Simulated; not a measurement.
# Which phonons couple to the electrons of Al

Aluminum (Al, space group Fm3̄m, No. 225), with a = 4.035 Å. Computed with PBE: phonons by linear response on 4 × 4 × 4 wavevectors, at the computed lattice constants.

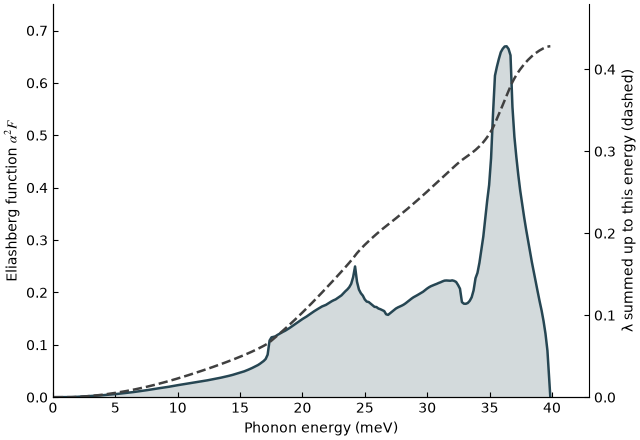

α²F counts the phonons at each energy, weighted by how strongly they scatter electrons at the Fermi level; λ is twice the integral of α²F(ω)/ω. The dashed line ends at λ = 0.43. Half of it comes from phonons under 27.2 meV, although α²F peaks at 36.4 meV: each phonon counts with one over its energy. The logarithmic mean of the phonon energies, weighted by the coupling, is 24.3 meV. With μ* = 0.1 for the Coulomb repulsion the Allen–Dynes formula turns these numbers into a superconducting transition near 2 K, an estimate that depends strongly on λ and μ*. The measured transition lies at 1.18 K.

Measured cost: 2.1 min on 4 threads of Intel Xeon at 2.70GHz, shared host (DFPT phonons and electron-phonon coupling, PBE, Al, 1 atom, k-mesh 16×16×16, cutoff 435.4 eV, q-mesh 4×4×4).
